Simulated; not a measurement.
# Formation energy and levels of the vacancy V_O in SnO2 (P4_2/mnm), part 2 of 2

Charge states of V_O in SnO2 (P4_2/mnm), set against the band edges. Model: a cell of 24 host atoms with 1 O taken out.

Place-levels on PBEsol runs: charge-transition levels and formation energies with image-charge correction and potential alignment at the atomic sites; PAW set soft_1.

So far. Step 3 (Placing the levels, PBEsol, a 2×2×2 shifted mesh): Under PBEsol the gap is 0.93 eV, (+1/0) 1.07 (outside the gap), (0/−1) 1.08 (outside the gap) (with band filling) eV. Step 5 (Levels against the band edges, PBEsol, k-mesh 1x1x1 …): Under PBEsol the gap is 0.93 eV, (+1/0) 0.05, (0/−1) 1.47 (outside the gap) (with band filling) eV.

## Step 6: Placing the levels, PBEsol, k-mesh 1x1x1 quarter point

The energy is taken again at one point at (¼, ¼, ¼), on the same structure.

qm1_M1.s1/input.yaml

```yaml
crystal:
  checkpoint: "../qm1_M1.relax.run"
  host: checkpoint
total_charge: -1
basis:
  ecutwfc: 420
  xc_grid: 2
hamiltonian:
  xc: pbesol
  pseudopotentials: { kind: paw, paw: { folder: soft_1 }, xc_functional: pbe }
kpoints:
  mp_grid: { grid: [1, 1, 1], shift: [0.25, 0.25, 0.25] }
magnetization:
  spin_polarized: true
  initial_magnetization: 1
  spin_locking: { lock_magnetization: hard }
scf:
  occupations: { method: fixed }
  max_iter: 60
output:
  forces: true
  eigenvalues: true
  charged_corrections:
    epsilon: [4.6, 4.6, 4.91]
    static_epsilon: [13.48, 13.48, 10.42]
    defect_position: [0.193728, 0.5, 0.5]
checkpoint:
  read: "../qm1_M1.relax.run"
  write: "../qm1_M1.s1.run"
  compress: false
  write_wavefunctions: false
  write_every: 100000
```

Run time: 2.4 s. Hardware: 4 threads of Arm Neoverse V1, shared host; peak memory 0.61 GiB; 8.4 s of CPU time.

levels.s1.yaml

```yaml
host:
  run: host.s1.run
  levels_from: { run: edges.s1.run }
states: [qm1_M1.s1.run, q0.s1.run, qp1_M1.s1.run]
geometry_from:
  qm1_M1.s1.run: qm1_M1.relax.run
  q0.s1.run: q0.relax.run
  qp1_M1.s1.run: qp1_M1.relax.run
  host.s1.run: host.relax.run
chemical_potentials:
  O:
    energy: -558.291301
    dataset: <sha256 of the dataset>
```

Launch:

```
$ dft place-levels levels.s1.yaml -- --threads 4 --pin off --max-ram 15073MiB
```

Numbers of over 12 decimals in the logs are rounded to 6 here.

Output:

```text
(+1/0) 1.074 eV above the valence edge, in the conduction band
[...]
formation energy of charge +1: +3.030 eV with the Fermi level at the valence edge
formation energy of charge 0: +4.103 eV with the Fermi level at the valence edge
formation energy of charge -1: +5.182 eV with the Fermi level at the valence edge
[...]
[... the lines on each state left out ...]
```

Run time: 0.18 s. Hardware: 4 threads.

Under PBEsol the gap is 0.93 eV, (+1/0) 1.07 (outside the gap), (0/−1) 1.08 (outside the gap) (with band filling) eV; the stage before (PBEsol, at other k-points) gave a gap of 0.93 eV and levels within 1.02 eV of these.

## Step 7: Placing the levels, PBEsol, k-mesh 2x2x2 Gamma

The energy is taken again at a 2×2×2 Γ-centred mesh, on the same structure.

qm1_M1.s3/input.yaml, as its differences from qm1_M1.s1/input.yaml of step 6:

```diff
@@ -11,3 +11,3 @@
 kpoints:
-  mp_grid: { grid: [1, 1, 1], shift: [0.25, 0.25, 0.25] }
+  mp_grid: { grid: [2, 2, 2] }
 magnetization:
@@ -17,3 +17,3 @@
 scf:
-  occupations: { method: fixed }
+  occupations: { method: fermi_dirac, width: 0.01 }
   max_iter: 60
@@ -28,3 +28,3 @@
   read: "../qm1_M1.relax.run"
-  write: "../qm1_M1.s1.run"
+  write: "../qm1_M1.s3.run"
   compress: false
```

Wall time 15 s (4 threads); peak memory 1.2 GiB; 57 s of CPU time.

levels.s3.yaml

```yaml
host:
  run: host.s3.run
  levels_from: { run: edges.s3.run }
states: [qm1_M1.s3.run, q0.s3.run, qp1_M1.s3.run]
geometry_from:
  qm1_M1.s3.run: qm1_M1.relax.run
  q0.s3.run: q0.relax.run
  qp1_M1.s3.run: qp1_M1.relax.run
  host.s3.run: host.relax.run
chemical_potentials:
  O:
    energy: -558.291301
    dataset: <sha256 of the dataset>
```

Launch:

```
$ dft place-levels levels.s3.yaml -- --threads 4 --pin off --max-ram 15073MiB
```

Output:

```text
(+1/0) 1.080 eV above the valence edge, in the conduction band; not on the lower envelope
[...]
(+1/-1) 1.031 eV above the valence edge (+1.894 eV without the band-filling correction), in the conduction band: charges between them are lowest nowhere
formation energy of charge +1: +3.067 eV with the Fermi level at the valence edge
formation energy of charge 0: +4.147 eV with the Fermi level at the valence edge
formation energy of charge -1: +5.129 eV with the Fermi level at the valence edge
[...]
[... the lines on each state left out ...]
```

Elapsed: 0.17 s, on 4 threads.

Under PBEsol the gap is 0.93 eV, (+1/0) 1.08 (outside the gap), (0/−1) 0.98 (outside the gap) (with band filling) eV; the stage before (PBEsol, at other k-points) gave a gap of 0.93 eV and levels within 0.10 eV of these.

## Step 8: place-levels, PBEsol, k-mesh 3x3x3 Gamma

The energy is taken again at a 3×3×3 Γ-centred mesh, on the same structure.

qm1_M1.s4/input.yaml, as its differences from qm1_M1.s3/input.yaml of step 7:

```diff
@@ -11,3 +11,3 @@
 kpoints:
-  mp_grid: { grid: [2, 2, 2] }
+  mp_grid: { grid: [3, 3, 3] }
 magnetization:
@@ -28,3 +28,3 @@
   read: "../qm1_M1.relax.run"
-  write: "../qm1_M1.s3.run"
+  write: "../qm1_M1.s4.run"
   compress: false
```

The job ended after 57 s (4 threads; peak memory 1.4 GiB).

levels.s4.yaml

```yaml
host:
  run: host.s4.run
  levels_from: { run: edges.s4.run }
states: [qm1_M1.s4.run, q0.s4.run, qp1_M1.s4.run]
geometry_from:
  qm1_M1.s4.run: qm1_M1.relax.run
  q0.s4.run: q0.relax.run
  qp1_M1.s4.run: qp1_M1.relax.run
  host.s4.run: host.relax.run
chemical_potentials:
  O:
    energy: -558.291301
    dataset: <sha256 of the dataset>
```

Launch:

```
$ dft place-levels levels.s4.yaml -- --threads 4 --pin off --max-ram 15073MiB
```

Output:

```text
(+1/0) 1.074 eV above the valence edge, in the conduction band; not on the lower envelope
[...]
formation energy of charge +1: +3.045 eV with the Fermi level at the valence edge
formation energy of charge 0: +4.119 eV with the Fermi level at the valence edge
formation energy of charge -1: +5.161 eV with the Fermi level at the valence edge
[...]
[... the lines on each state left out ...]
```

Elapsed: 0.19 s, on 4 threads.

Under PBEsol the gap is 0.93 eV, (+1/0) 1.07 (outside the gap), (0/−1) 1.04 (outside the gap) (with band filling) eV; the stage before (PBEsol, at other k-points) gave a gap of 0.93 eV and levels within 0.06 eV of these.

## Step 9: Side by side

Levels between neighbouring charges, in eV above each run's own valence top:

|  | gap (eV) | (+1/0) | (0/−1) | CPU time a state at this stage (restarts are quicker than cold starts) |
| --- | --- | --- | --- | --- |
| PBEsol, 2×2×2 shifted mesh | 0.93 | 1.07 | 1.08 | 70 s |
| k-mesh 1x1x1 Gamma | 0.93 | 0.05 | 1.47 | 11 s |
| k-mesh 1x1x1 quarter point | 0.93 | 1.07 | 1.08 | 7.1 s |
| k-mesh 2x2x2 Gamma | 0.93 | 1.08 | 0.98 | 45 s |
| k-mesh 3x3x3 Gamma | 0.93 | 1.07 | 1.04 | 2.9 min |

Cost of the single points in the series (mean over the states), on Arm Neoverse V1, shared host:

| setting | threads | wall time | peak memory (GiB) | SCF cycles | plane waves |
| --- | --- | --- | --- | --- | --- |
| k-mesh 1x1x1 Gamma | 4 | 3.1 s | 0.51 | 12 | 5725 |
| k-mesh 1x1x1 quarter point | 4 | 2.1 s | 0.61 | 2 | 5725 |
| k-mesh 2x2x2 Gamma | 4 | 12 s | 1.2 | 9 | 5725 |
| k-mesh 3x3x3 Gamma | 4 | 45 s | 1.4 | 9 | 5725 |

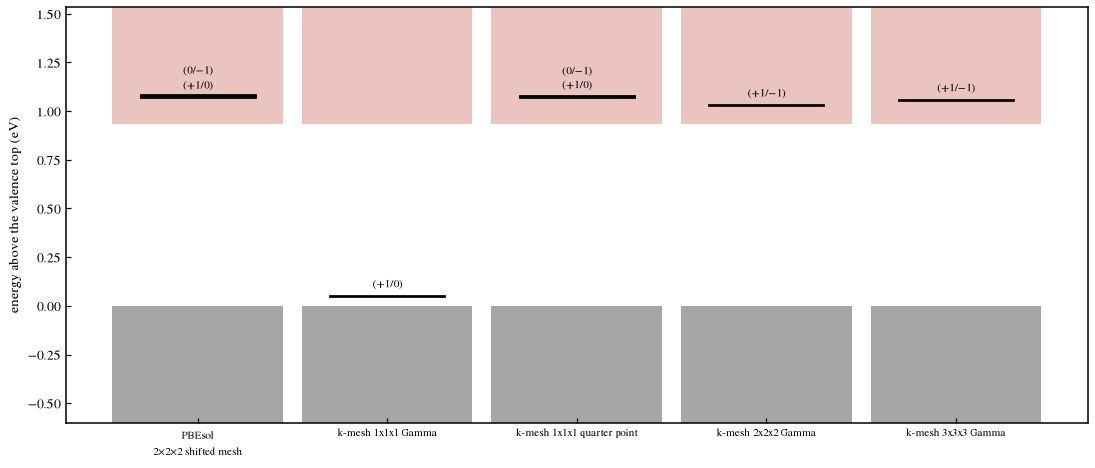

Levels between stable charges at each rung, each against its own band edges (shaded).

## Step 10: Results

* gap of the host: 0.93 eV (PBEsol)
* level (plus 1/0): 1.07 eV above the valence top, past the conduction bottom
* level (0/minus 1): 1.08 eV above the valence top, past the conduction bottom (2.92 eV above the valence top without the band-filling term)
* lowest of the charges placed, just above the valence top (0.02 eV): +1
* lowest of the charges placed, just below the conduction bottom (0.02 eV): +1
* lowest formation energy at mid-gap of the charges run, O-rich: 3.50 eV
* lowest formation energy at mid-gap of the charges run, Sn-rich: 0.89 eV

Of the charges placed (−1, 0 and +1), +1 is the lowest from 0.02 eV above the valence top to 0.02 eV below the conduction bottom, a gap of 0.93 eV. (+1/0) lies 0.14 eV from a band edge, less than the doubt on such levels. Charges above +1 were not placed, so these runs say nothing of levels that involve them. States placed: +1 at 1 μB; 0 at 0 μB; −1 at 1 μB. Other spin states or structures, where not listed, weren't placed. The program finds carriers beyond a band edge of the host and adds a band-filling term at charge −1 (-1.84 eV); steps to such a charge show no bound level, and a defect level inside a band would be read the same way. Against the last setting (k-mesh 3x3x3 Gamma) the levels differ by up to 1.02 eV at k-mesh 1x1x1 Gamma, 0.04 eV at k-mesh 1x1x1 quarter point, 0.06 eV at k-mesh 2x2x2 Gamma; coarse members of the series are not the defect's levels. Going from one point at (¼, ¼, ¼) to a 2×2×2 shifted mesh moves the levels that carry no band-filling term by up to 0.00 eV and formation energies against the elements by up to 0.00 eV; band-filling terms, which differ between samplings, are in these energies. Levels were also placed, and are left out here, under PBEsol at 1x1x1 shifted 0.5 0.5 0.5, since its corrections are too large to trust. The program doubts the alignment of potentials for at least one state, a sign that the cell is small. What this leaves open: the images are only 6.4 Å apart; PBEsol makes the gap too small and tends to spread out bound carriers; where a gas molecule sets a chemical potential or the host's formation energy, its binding is uncorrected; spin–orbit coupling, which can matter with heavy atoms, is left out; force components of up to 0.32 eV/Å remain in a run at the final settings.

Comparison with the measured values:

| quantity | measured | PBEsol |
| --- | --- | --- |
| band gap (least gap of the host) (eV) | 3.6 | 0.93 (-2.67 eV) |

Measured values from pmc:9565917 (2022).

How well it matches: The band gap is off by -2.67 eV. Local and semilocal functionals usually give gaps below the measured ones. Spin-orbit coupling, left out here, can change the gap with such heavy elements. Zero-point and thermal motion shift the measured gap.

[Logs are printed without paths, hosts, clocks, repeated set-up lines and the standing remarks that a program may print on its own settings, such as how far it seeks lower states.]

[Hosts, paths, dates, database ids (printed as entryN), source tags and the programs' standing remarks are cut or masked in the printed files.]

[Where a table of states has a column of steps, it counts the stored structures, which are thinned; the runs took as many ionic steps or more.]

[A defect's name tells the site on which it was built; relaxed atoms can leave that site.]

[For some hosts the program warned that the k-mesh of the response run may be too coarse for force constants and the static dielectric constant; such warnings are not shown here.]
